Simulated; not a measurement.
Run report: Ta16O39, geometry relaxation (part 1 of 5)

- system: Ta16O39 (defect cell, 55 atoms in the cell)
- method: DFT PBE, scalar-relativistic, plane waves, PAW, spin-polarised

The structure derives from a Materials Project entry.

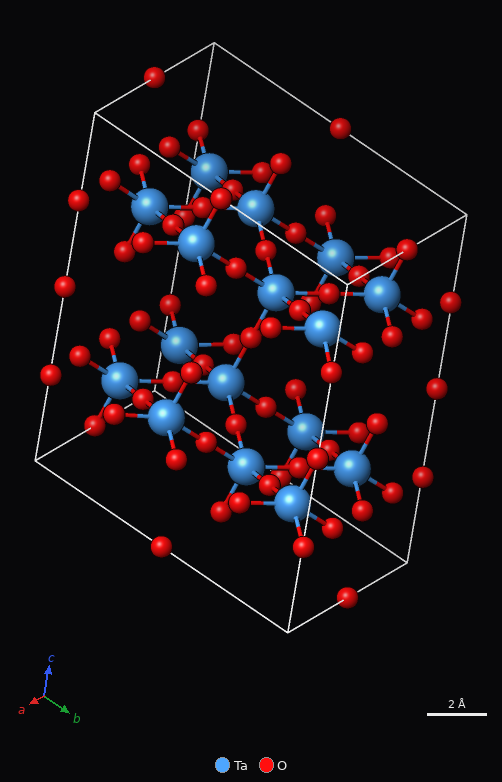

*The input geometry (ball-and-stick view of the cell of the calculation, seen slightly off an axis). An atom can appear more than once, as a periodic image.*

Near neighbours in the periodic cell (some may lie outside the picture): Ta has 4 O at 1.89 to 1.99 Å; Ta has 5 O at 1.90 to 2.00 Å; O has 2 Ta at 1.89 to 2.00 Å.

The input:
```yaml
crystal:
  lattice:
    - [10.606904, 0.0, 0.0]
    - [0.0, 10.606904, 0.0]
    - [-5.303452, -5.303452, 9.58705]
  atoms:
    - { symbol: Ta, position: [0.0992973956, 0.0985670837, 0.1990703763], spin: 0.5 }
    - { symbol: Ta, position: [0.099044, 0.099044, 0.698088] }
    - { symbol: Ta, position: [0.599044, 0.099044, 0.698088] }
    - { symbol: Ta, position: [0.599044, 0.099044, 0.198088] }
    - { symbol: Ta, position: [0.099044, 0.599044, 0.698088] }
    - { symbol: Ta, position: [0.099044, 0.599044, 0.198088] }
    - { symbol: Ta, position: [0.599044, 0.599044, 0.198088] }
    - { symbol: Ta, position: [0.599044, 0.599044, 0.698088] }
    - { symbol: Ta, position: [0.400956, 0.400956, 0.801912] }
    - { symbol: Ta, position: [0.400956, 0.400956, 0.301912] }
    - { symbol: Ta, position: [0.900956, 0.400956, 0.301912] }
    - { symbol: Ta, position: [0.900956, 0.400956, 0.801912] }
    - { symbol: Ta, position: [0.400956, 0.900956, 0.301912] }
    - { symbol: Ta, position: [0.400956, 0.900956, 0.801912] }
    - { symbol: Ta, position: [0.8977423334, 0.900425789, 0.8030090538], spin: 0.5 }
    - { symbol: Ta, position: [0.900956, 0.900956, 0.301912] }
    - { symbol: O, position: [0.0, 0.0, 0.5] }
    - { symbol: O, position: [0.5, 0.0, 0.5] }
    - { symbol: O, position: [0.5, 0.0, 0.0] }
    - { symbol: O, position: [0.0, 0.5, 0.5] }
    - { symbol: O, position: [0.0, 0.5, 0.0] }
    - { symbol: O, position: [0.5, 0.5, 0.0] }
    - { symbol: O, position: [0.5, 0.5, 0.5] }
    - { symbol: O, position: [-0.0016511374, 0.2511763522, 0.2573868304], spin: 0.5 }
    - { symbol: O, position: [0.0, 0.25, 0.75] }
    - { symbol: O, position: [0.5, 0.25, 0.75] }
    - { symbol: O, position: [0.5, 0.25, 0.25] }
    - { symbol: O, position: [-0.0022348212, 0.7540115656, 0.7542201985], spin: 0.5 }
    - { symbol: O, position: [0.0, 0.75, 0.25] }
    - { symbol: O, position: [0.5, 0.75, 0.25] }
    - { symbol: O, position: [0.5, 0.75, 0.75] }
    - { symbol: O, position: [0.253639636, 0.0027380014, 0.2528034361], spin: 0.5 }
    - { symbol: O, position: [0.25, 0.0, 0.75] }
    - { symbol: O, position: [0.751614991, 0.0004434408, 0.7547898425], spin: 0.5 }
    - { symbol: O, position: [0.75, 0.0, 0.25] }
    - { symbol: O, position: [0.25, 0.5, 0.75] }
    - { symbol: O, position: [0.25, 0.5, 0.25] }
    - { symbol: O, position: [0.75, 0.5, 0.25] }
    - { symbol: O, position: [0.75, 0.5, 0.75] }
    - { symbol: O, position: [-0.000393699, -0.0038432192, 0.745707754], spin: 0.5 }
    - { symbol: O, position: [-0.0008827588, 0.0033807454, 0.2473203754], spin: 0.5 }
    - { symbol: O, position: [0.5, 0.0, 0.25] }
    - { symbol: O, position: [0.5, 0.0, 0.75] }
    - { symbol: O, position: [0.0, 0.5, 0.25] }
    - { symbol: O, position: [0.0, 0.5, 0.75] }
    - { symbol: O, position: [0.5, 0.5, 0.75] }
    - { symbol: O, position: [0.5, 0.5, 0.25] }
    - { symbol: O, position: [0.2498028527, 0.2521078313, 0.2488778628], spin: 0.5 }
    - { symbol: O, position: [0.25, 0.25, 0.75] }
    - { symbol: O, position: [0.75, 0.25, 0.75] }
    - { symbol: O, position: [0.75, 0.25, 0.25] }
    - { symbol: O, position: [0.25, 0.75, 0.75] }
    - { symbol: O, position: [0.25, 0.75, 0.25] }
    - { symbol: O, position: [0.75, 0.75, 0.25] }
    - { symbol: O, position: [0.7488329076, 0.7502699359, 0.7523515899], spin: 0.5 }
magnetization:
  spin_polarized: true
basis:
  ecutwfc: 420
  fft_grid_basis: typed
kpoints:
  mp_grid: { grid: [1, 1, 1] }
hamiltonian:
  xc: pbe
  pseudopotentials: { kind: paw }
scf:
  occupations: { method: gaussian, width: 0.05 }
output:
  forces: true
  stress: false
  eigenvalues: false
  bader: false
  write_density: false
  volumetric_format: npy
  populations: true
relax:
  adjacent_minimum: "off"
  max_steps: 30
  f_tol: 0.05
```

Run on 8 threads of Arm Neoverse V2, 24 GiB of memory available, shared host.

Launch command:
```bash
dft run input.yaml --threads 8 --pin off --max-ram 16384MiB --backend cpu --events-out ev --progress --plain --runs-dir out
```

What the program printed:
```
settings of this run that can trade accuracy for cost: output.eigenvalues: false. Do not mix this run's numbers with those of runs without the same settings; the input reference describes each key
Engine: dft, aarch64-unknown-linux-gnu
Pseudopotentials: kind: paw
Pseudopotential: Ta, paw, valence charge 13, recommended cutoff 420 eV (normal), Ta.paw
Pseudopotential: O, paw, valence charge 6, recommended cutoff 420 eV (normal), O.paw
Functional definition: PBE
  parameter kappa = 0.804
  parameter beta = 0.06672455060314922
  exchange = pbe_x(kappa = kappa, mu = beta*pi^2/3)
  correlation = pbe_c(beta = beta)
Crystal: 55 atoms, lattice volume = 1078.605 Å³
Basis set: ecut = 420 eV, 21121 PW (Γ), exchange–correlation on 144×144×180 points (8 copies of the dense FFT grid, shifted against one another)
Bands: 279, of which v1, the nominal top of the filled ones, is band 221 counted from 1 (220 counted from 0)
Symmetry: 1 space group operations
Space group: P1 (ITA 1), of the structure as read, at distance tolerance 1.0e-4 Å
Magnetic group: BNS 1.1 (UNI 1), of the structure as read, at distance tolerance 1.0e-4 Å
k-points: 1
Non-local potential: Ta, projectors of the file, l = 0: 3, l = 1: 2, l = 2: 2, l = 3: 1
Non-local potential: O, projectors of the file, l = 0: 2, l = 1: 2, l = 2: 1
PAW form: soft (Blöchl's): semilocal exchange-correlation on the pseudo side does not see the compensation charge
PAW one-centre angular grid: Ta, 590 points (default); XC on 64 Gauss nodes
PAW one-centre angular grid: O, 110 points (default); XC on 64 Gauss nodes
Initial density: superposition of atomic densities (chi_scale 0.1, normalization cell, long waves kept (reshape's long-wave potential 0.22 eV rms))
Starting moments: Σ|m| = 5 μB on 10 of 55 sites
Initial wavefunctions: pseudopotential atomic-orbital guess
Functional: x = pbe(κ = 0.804, μ = 0.2195149727645171), c = pbe(β = 0.06672455060314922)
SCF iter   1: F=—  HF=-181084.278258 eV  |F-HF|=—  |Δ(HF+E_count)|=         —  Δρ=3.36e-2 (↑3.29e-2 ↓3.36e-2)  dr2=4.58e1  dr2_m=1.26e0  M=0.000 μB ∫|m|=1.246 μB  β_m=0.30  ethr=3.10e-3  ⟨swp⟩=6.0  Hψ=1873  notcnv=0  defer=54
Mixer restart at iter 1: flushing history
preconditioner: auto → Resta (q_TF=auto, 2.351 Å⁻¹)  ε∞=4.1  [insulator: Δε(μ)=0.564 eV  Ē_g=11.347 eV  σ=0.050 eV  W_gap=1.00  n_scr=242 (ndim 8)  ℏωp=20.0 eV  f_vac=0.233  D(μ)=0.00/eV (n_scr^D=0)  ε∞_Penn≈4.1]
spin=Collinear: Resta preconditioning applied to the charge; magnetization (m = ρ↑ − ρ↓) channel mixes plain (no charge-response kernel on spin).
SCF iter   2: F=—  HF=-181083.545523 eV  |F-HF|=—  |Δ(HF+E_count)|=   7.33e-1  Δρ=2.17e-2 (↑1.85e-2 ↓2.17e-2)  dr2=1.49e1  dr2_m=7.24e-1  M=0.000 μB ∫|m|=0.887 μB  β_m=0.44  ethr=3.10e-3  ⟨swp⟩=2.0  Hψ=932  notcnv=0  defer=98
SCF iter   3: F=—  HF=-181092.272315 eV  |F-HF|=—  |Δ(HF+E_count)|=    8.73e0  Δρ=1.07e-2 (↑8.59e-3 ↓1.07e-2)  dr2=4.17e0  dr2_m=1.70e-1  M=0.000 μB ∫|m|=0.427 μB  β_m=0.62  ethr=3.10e-3  ⟨swp⟩=3.5  Hψ=848  notcnv=0  defer=98
SCF iter   4: F=—  HF=-181094.527489 eV  |F-HF|=—  |Δ(HF+E_count)|=    2.26e0  Δρ=3.69e-3 (↑3.69e-3 ↓3.30e-3)  dr2=4.94e-1  dr2_m=1.29e-3  M=0.000 μB ∫|m|=0.078 μB  β_m=0.77  ethr=9.43e-4  ⟨swp⟩=2.0  Hψ=952  notcnv=0  defer=104
SCF iter   5: F=—  HF=-181094.721454 eV  |F-HF|=—  |Δ(HF+E_count)|=   1.94e-1  Δρ=1.53e-3 (↑1.35e-3 ↓1.53e-3)  dr2=1.43e-1  dr2_m=1.88e-4  M=0.000 μB ∫|m|=0.029 μB  β_m=0.74  ethr=1.12e-4  ⟨swp⟩=2.0  Hψ=870  notcnv=0  defer=104
SCF iter   6: F=—  HF=-181094.719874 eV  |F-HF|=—  |Δ(HF+E_count)|=         —  Δρ=6.65e-4 (↑6.29e-4 ↓6.65e-4)  dr2=2.54e-2  dr2_m=4.73e-5  M=0.000 μB ∫|m|=0.004 μB  β_m=0.74  ethr=3.25e-5  ⟨swp⟩=2.0  Hψ=858  notcnv=0  defer=104
SCF iter   7: F=—  HF=-181094.742697 eV  |F-HF|=—  |Δ(HF+E_count)|=   2.28e-2  Δρ=3.72e-4 (↑3.49e-4 ↓3.72e-4)  dr2=8.13e-3  dr2_m=1.46e-5  M=0.000 μB ∫|m|=0.003 μB  β_m=0.87  ethr=5.76e-6  ⟨swp⟩=2.0  Hψ=794  notcnv=0  defer=104
SCF iter   8: F=—  HF=-181094.749571 eV  |F-HF|=—  |Δ(HF+E_count)|=   6.87e-3  Δρ=4.31e-4 (↑4.31e-4 ↓4.31e-4)  dr2=7.60e-3  dr2_m=1.57e-6  M=0.000 μB ∫|m|=0.001 μB  β_m=0.73  ethr=1.84e-6  ⟨swp⟩=2.0  Hψ=872  notcnv=0  defer=104
SCF iter   9: F=—  HF=-181094.748971 eV  |F-HF|=—  |Δ(HF+E_count)|=   6.00e-4  Δρ=6.46e-5 (↑6.46e-5 ↓5.91e-5)  dr2=1.65e-4  dr2_m=2.48e-7  M=0.000 μB ∫|m|=0.001 μB  β_m=0.84  ethr=1.72e-6  ⟨swp⟩=2.0  Hψ=842  notcnv=0  defer=104
SCF iter  10: F=—  HF=-181094.749225 eV  |F-HF|=—  |Δ(HF+E_count)|=   2.54e-4  Δρ=3.70e-5 (↑3.70e-5 ↓3.59e-5)  dr2=5.67e-5  dr2_m=2.42e-8  M=0.000 μB ∫|m|=0.000 μB  β_m=0.77  ethr=3.73e-8  ⟨swp⟩=2.0  Hψ=876  notcnv=0  defer=104
SCF iter  11: F=-181094.749237 eV  HF=-181094.749242 eV  |F-HF|=4.54e-6  |Δ(HF+E_count)|=   1.61e-5  Δρ=1.55e-5 (↑1.54e-5 ↓1.55e-5)  dr2=1.11e-5  dr2_m=5.51e-9  M=0.000 μB ∫|m|=0.000 μB  ethr=1.28e-8  ⟨swp⟩=2.0  Hψ=1456  notcnv=0
WARN: the starting moments were not kept: the SCF closed with an absolute magnetisation of 1.7e-4 μB, where they sum to 5 μB in size (10 sites). That is at most 0.1 of that sum. Measured as dr2_m measures the in/out step, that magnetisation stands 1.5e-9 eV from none, at or under the dr2_threshold of 6.3e-5 eV: it is no larger than a step whose dr2_m would equal this threshold. The system may hold no moment; this SCF shows only that its start led to no more than that. To try another start: raise the starting moments (crystal.atoms[].spin, magnetization.per_species, magnetization.initial_magnetization, or on a non-collinear deck that types none of these the spinor_matrix: blocks that start its atoms; where the total moment is fixed, keep their sum and leave initial_magnetization as it is; typed ones take the place of any that the run laid by itself, positive ones on a crystal's lanthanoids without a Hubbard term where scf.initial_density.shell_occupations: [] is typed) or, if the notice of its spin-set hold's release reads "site moments contracting" or "site moments show no strong build", lengthen the hold (scf.mixing.spin_hold: { on: { confirm: 4 } }). Each may lead to a state that holds a moment. A second SCF, from the converged charge density, with the starting moments and any scf.initial_density.shell_occupations laid on it anew, would have followed, and was not run: the deck does not ask for one (magnetization.retry_lost_moments is false, the default). To let it run, set magnetization.retry_lost_moments: true and run the deck again, where that key's refused combinations let it; where memory then withholds it, that run's warning says so.
SCF 1 converged in 11 iterations: F = -181094.749237 eV  dr2 = 1.11e-5
  greatest PAW one-centre occupation: 1.000 electrons in one spin orbital (limit 2), on the Ta atom at site 7 (counted from 0), in its partial waves of l = 0
relax step   1: F+E_penalty+E_count = -181094.74923701 eV  Δ(F+E_penalty+E_count) = +0.000e0 eV  max|allowed force component| = 1.165e0 eV/Å  Δτ_max = 0.0000 Å  (11 SCF iters, dr2 threshold 6.25e-5 eV, accepted)
Initial density: handed on by an earlier stage of this run
Starting moments: Σ|m| = 5 μB on 10 of 55 sites; this step starts from the density that it was given
Initial wavefunctions: those handed on with the density
iter 1 solved again at ethr=1.34e-4 eV; its pass at ethr=3.10e-3 eV (dr2=5.92e-1 eV) is discarded
SCF iter   1: F=—  HF=-181095.114847 eV  |F-HF|=—  |Δ(HF+E_count)|=         —  Δρ=6.00e-3 (↑5.04e-3 ↓6.00e-3)  dr2=5.96e-1  dr2_m=1.10e-1  M=0.000 μB ∫|m|=0.180 μB  β_m=0.30  ethr=1.34e-4  ⟨swp⟩=1.0  Hψ=1991  notcnv=0  defer=88
preconditioner: auto → Resta (q_TF=auto, 2.351 Å⁻¹)  ε∞=4.4  [insulator: Δε(μ)=1.617 eV  Ē_g=10.909 eV  σ=0.050 eV  W_gap=1.00  n_scr=242 (ndim 8)  ℏωp=20.0 eV  f_vac=0.311  D(μ)=0.00/eV (n_scr^D=0)  ε∞_Penn≈4.4]
spin=Collinear: Resta preconditioning applied to the charge; magnetization (m = ρ↑ − ρ↓) channel mixes plain (no charge-response kernel on spin).
SCF iter   2: F=—  HF=-181095.098804 eV  |F-HF|=—  |Δ(HF+E_count)|=   1.60e-2  Δρ=4.21e-3 (↑3.62e-3 ↓4.21e-3)  dr2=2.70e-1  dr2_m=5.99e-2  M=0.000 μB ∫|m|=0.134 μB  β_m=0.63  ethr=1.34e-4  ⟨swp⟩=2.0  Hψ=570  notcnv=0  defer=95
SCF iter   3: F=—  HF=-181095.114773 eV  |F-HF|=—  |Δ(HF+E_count)|=   1.60e-2  Δρ=7.24e-4 (↑7.24e-4 ↓6.36e-4)  dr2=1.37e-2  dr2_m=9.50e-4  M=0.000 μB ∫|m|=0.020 μB  β_m=0.61  ethr=6.11e-5  ⟨swp⟩=2.5  Hψ=902  notcnv=0  defer=98
SCF iter   4: F=—  HF=-181095.115446 eV  |F-HF|=—  |Δ(HF+E_count)|=   6.73e-4  Δρ=2.94e-4 (↑2.94e-4 ↓2.45e-4)  dr2=2.82e-3  dr2_m=1.54e-4  M=0.000 μB ∫|m|=0.009 μB  β_m=0.66  ethr=3.10e-6  ⟨swp⟩=2.0  Hψ=918  notcnv=0  defer=97
SCF iter   5: F=—  HF=-181095.116401 eV  |F-HF|=—  |Δ(HF+E_count)|=   9.55e-4  Δρ=9.85e-5 (↑9.85e-5 ↓8.99e-5)  dr2=5.43e-4  dr2_m=1.35e-5  M=0.000 μB ∫|m|=0.003 μB  β_m=0.77  ethr=6.38e-7  ⟨swp⟩=2.0  Hψ=878  notcnv=0  defer=98
SCF iter   6: F=—  HF=-181095.116602 eV  |F-HF|=—  |Δ(HF+E_count)|=   2.01e-4  Δρ=4.88e-5 (↑4.88e-5 ↓4.82e-5)  dr2=1.07e-4  dr2_m=4.74e-8  M=0.000 μB ∫|m|=0.000 μB  β_m=0.74  ethr=1.23e-7  ⟨swp⟩=2.0  Hψ=880  notcnv=0  defer=98
SCF iter   7: F=-181095.116599 eV  HF=-181095.116636 eV  |F-HF|=3.69e-5  |Δ(HF+E_count)|=   3.48e-5  Δρ=2.93e-5 (↑2.93e-5 ↓2.92e-5)  dr2=5.36e-5  dr2_m=2.03e-7  M=0.000 μB ∫|m|=0.000 μB  ethr=1.92e-8  ⟨swp⟩=2.0  Hψ=1794  notcnv=0
the starting moments were not kept: the SCF closed with an absolute magnetisation of 2.8e-4 μB, where they sum to 5 μB in size (10 sites). That is at most 0.1 of that sum. Measured as dr2_m measures the in/out step, that magnetisation stands 5.4e-9 eV from none, at or under the dr2_threshold of 8.5e-5 eV: it is no larger than a step whose dr2_m would equal this threshold.
SCF 2 converged in 7 iterations: F = -181095.116599 eV  dr2 = 5.36e-5
  greatest PAW one-centre occupation: 1.000 electrons in one spin orbital (limit 2), on the Ta atom at site 15 (counted from 0), in its partial waves of l = 0
relax step   2: F+E_penalty+E_count = -181095.11659943 eV  Δ(F+E_penalty+E_count) = -3.674e-1 eV  max|allowed force component| = 4.124e-1 eV/Å  Δτ_max = 0.1703 Å  (7 SCF iters, dr2 threshold 8.48e-5 eV, accepted)
[... from here on the SCF iterations and repeated set-up lines of each step are left out, up to the last step ...]
SCF 3 converged in 7 iterations: F = -181095.210708 eV  dr2 = 6.80e-6
relax step   3: F+E_penalty+E_count = -181095.21070770 eV  Δ(F+E_penalty+E_count) = -9.411e-2 eV  max|allowed force component| = 2.812e-1 eV/Å  Δτ_max = 0.0738 Å  (7 SCF iters, dr2 threshold 1.06e-5 eV, accepted)
SCF 4 converged in 9 iterations: F = -181095.429218 eV  dr2 = 2.86e-6
relax step   4: F+E_penalty+E_count = -181095.42921849 eV  Δ(F+E_penalty+E_count) = -2.185e-1 eV  max|allowed force component| = 4.089e-1 eV/Å  Δτ_max = 0.2000 Å  (9 SCF iters, dr2 threshold 9.91e-6 eV, accepted)
SCF 5 converged in 7 iterations: F = -181095.908624 eV  dr2 = 3.80e-5
relax step   5: F+E_penalty+E_count = -181095.90862350 eV  Δ(F+E_penalty+E_count) = -4.794e-1 eV  max|allowed force component| = 5.237e-1 eV/Å  Δτ_max = 0.2000 Å  (7 SCF iters, dr2 threshold 7.78e-5 eV, accepted)
SCF 6 converged in 8 iterations: F = -181096.528030 eV  dr2 = 1.13e-5
relax step   6: F+E_penalty+E_count = -181096.52802995 eV  Δ(F+E_penalty+E_count) = -6.194e-1 eV  max|allowed force component| = 8.354e-1 eV/Å  Δτ_max = 0.1974 Å  (8 SCF iters, dr2 threshold 1.00e-4 eV, accepted)
SCF 7 converged in 7 iterations: F = -181097.287330 eV  dr2 = 6.01e-5
relax step   7: F+E_penalty+E_count = -181097.28732988 eV  Δ(F+E_penalty+E_count) = -7.593e-1 eV  max|allowed force component| = 6.036e-1 eV/Å  Δτ_max = 0.2000 Å  (7 SCF iters, dr2 threshold 1.00e-4 eV, accepted)
SCF 8 converged in 7 iterations: F = -181097.557372 eV  dr2 = 3.83e-5
relax step   8: F+E_penalty+E_count = -181097.55737212 eV  Δ(F+E_penalty+E_count) = -2.700e-1 eV  max|allowed force component| = 4.171e-1 eV/Å  Δτ_max = 0.1483 Å  (7 SCF iters, dr2 threshold 1.00e-4 eV, accepted)
SCF 9 converged in 7 iterations: F = -181097.665168 eV  dr2 = 5.05e-5
relax step   9: F+E_penalty+E_count = -181097.66516821 eV  Δ(F+E_penalty+E_count) = -1.078e-1 eV  max|allowed force component| = 5.000e-1 eV/Å  Δτ_max = 0.1392 Å  (7 SCF iters, dr2 threshold 8.31e-5 eV, accepted)
SCF 10 converged in 6 iterations: F = -181097.667772 eV  dr2 = 3.10e-5
relax step  10: F+E_penalty+E_count = -181097.66777246 eV  Δ(F+E_penalty+E_count) = -2.604e-3 eV  max|allowed force component| = 3.271e-1 eV/Å  Δτ_max = 0.0785 Å  (6 SCF iters, dr2 threshold 1.00e-4 eV, accepted)
SCF 11 converged in 6 iterations: F = -181097.730602 eV  dr2 = 2.99e-5
relax step  11: F+E_penalty+E_count = -181097.73060165 eV  Δ(F+E_penalty+E_count) = -6.283e-2 eV  max|allowed force component| = 1.226e-1 eV/Å  Δτ_max = 0.0725 Å  (6 SCF iters, dr2 threshold 4.58e-5 eV, accepted)
SCF iter   1: F=—  HF=-181097.734541 eV  |F-HF|=—  |Δ(HF+E_count)|=         —  Δρ=5.82e-4 (↑5.62e-4 ↓5.82e-4)  dr2=1.04e-2  dr2_m=7.22e-4  M=0.000 μB ∫|m|=0.013 μB  β_m=0.65  ethr=9.20e-6  ⟨swp⟩=2.0  Hψ=1058  notcnv=0  defer=98
preconditioner: auto → Resta (q_TF=auto, 2.351 Å⁻¹)  ε∞=4.4  [insulator: Δε(μ)=1.216 eV  Ē_g=10.869 eV  σ=0.050 eV  W_gap=1.00  n_scr=242 (ndim 8)  ℏωp=20.0 eV  f_vac=0.295  D(μ)=0.00/eV (n_scr^D=0)  ε∞_Penn≈4.4]
spin=Collinear: Resta preconditioning applied to the charge; magnetization (m = ρ↑ − ρ↓) channel mixes plain (no charge-response kernel on spin).
SCF iter   2: F=—  HF=-181097.735178 eV  |F-HF|=—  |Δ(HF+E_count)|=   6.37e-4  Δρ=2.50e-4 (↑2.47e-4 ↓2.50e-4)  dr2=1.76e-3  dr2_m=1.38e-4  M=0.000 μB ∫|m|=0.006 μB  β_m=0.60  ethr=2.35e-6  ⟨swp⟩=2.0  Hψ=847  notcnv=0  defer=98
SCF iter   3: F=—  HF=-181097.735196 eV  |F-HF|=—  |Δ(HF+E_count)|=   1.76e-5  Δρ=1.35e-4 (↑1.35e-4 ↓1.32e-4)  dr2=6.96e-4  dr2_m=1.30e-5  M=0.000 μB ∫|m|=0.002 μB  β_m=0.55  ethr=3.97e-7  ⟨swp⟩=2.0  Hψ=852  notcnv=0  defer=98
SCF iter   4: F=—  HF=-181097.735100 eV  |F-HF|=—  |Δ(HF+E_count)|=   9.52e-5  Δρ=3.75e-5 (↑3.75e-5 ↓3.51e-5)  dr2=6.43e-5  dr2_m=7.56e-7  M=0.000 μB ∫|m|=0.001 μB  β_m=0.64  ethr=1.58e-7  ⟨swp⟩=2.0  Hψ=826  notcnv=0  defer=98
SCF iter   5: F=—  HF=-181097.735109 eV  |F-HF|=—  |Δ(HF+E_count)|=   8.26e-6  Δρ=1.27e-5 (↑1.27e-5 ↓1.26e-5)  dr2=1.08e-5  dr2_m=9.63e-9  M=0.000 μB ∫|m|=0.000 μB  β_m=0.74  ethr=1.45e-8  ⟨swp⟩=2.0  Hψ=764  notcnv=0  defer=98
SCF iter   6: F=—  HF=-181097.735113 eV  |F-HF|=—  |Δ(HF+E_count)|=   4.70e-6  Δρ=8.05e-6 (↑8.03e-6 ↓8.05e-6)  dr2=3.24e-6  dr2_m=7.86e-9  M=0.000 μB ∫|m|=0.000 μB  β_m=0.74  ethr=2.44e-9  ⟨swp⟩=2.0  Hψ=876  notcnv=0  defer=98
SCF iter   7: F=—  HF=-181097.735114 eV  |F-HF|=—  |Δ(HF+E_count)|=   3.48e-7  Δρ=4.61e-6 (↑4.61e-6 ↓4.59e-6)  dr2=1.01e-6  dr2_m=1.72e-9  M=0.000 μB ∫|m|=0.000 μB  β_m=0.70  ethr=7.32e-10  ⟨swp⟩=2.0  Hψ=872  notcnv=0  defer=98
SCF iter   8: F=—  HF=-181097.735114 eV  |F-HF|=—  |Δ(HF+E_count)|=   1.87e-8  Δρ=1.41e-6 (↑1.40e-6 ↓1.41e-6)  dr2=1.12e-7  dr2_m=8.34e-11  M=0.000 μB ∫|m|=0.000 μB  β_m=0.73  ethr=2.29e-10  ⟨swp⟩=2.0  Hψ=870  notcnv=0  defer=98
SCF iter   9: F=—  HF=-181097.735114 eV  |F-HF|=—  |Δ(HF+E_count)|=   8.13e-8  Δρ=6.45e-7 (↑6.44e-7 ↓6.45e-7)  dr2=3.62e-8  dr2_m=1.06e-11  M=0.000 μB ∫|m|=0.000 μB  β_m=0.87  ethr=2.54e-11  ⟨swp⟩=2.0  Hψ=834  notcnv=0  defer=98
SCF iter  10: F=-181097.735114 eV  HF=-181097.735114 eV  |F-HF|=1.88e-8  |Δ(HF+E_count)|=   2.98e-8  Δρ=7.70e-7 (↑7.70e-7 ↓7.69e-7)  dr2=2.63e-8  dr2_m=4.02e-12  M=0.000 μB ∫|m|=0.000 μB  ethr=8.18e-12  ⟨swp⟩=2.0  Hψ=1488  notcnv=0
the starting moments were not kept: the SCF closed with an absolute magnetisation of 1.6e-6 μB, where they sum to 5 μB in size (10 sites). That is at most 0.1 of that sum. Measured as dr2_m measures the in/out step, that magnetisation stands 1.8e-13 eV from none, at or under the dr2_threshold of 1.0e-7 eV: it is no larger than a step whose dr2_m would equal this threshold.
SCF 12 converged in 10 iterations: F = -181097.735114 eV  dr2 = 2.63e-8
relax step  12: F+E_penalty+E_count = -181097.73511379 eV  Δ(F+E_penalty+E_count) = -4.512e-3 eV  max|allowed force component| = 2.022e-2 eV/Å  Δτ_max = 0.0179 Å  (10 SCF iters, accepted)
```

Timing: the run behind this (55 atoms in its input) took 93 s of wall time on 8 threads of Arm Neoverse V2. The machine was shared, so the time is rough. The program was a development build.
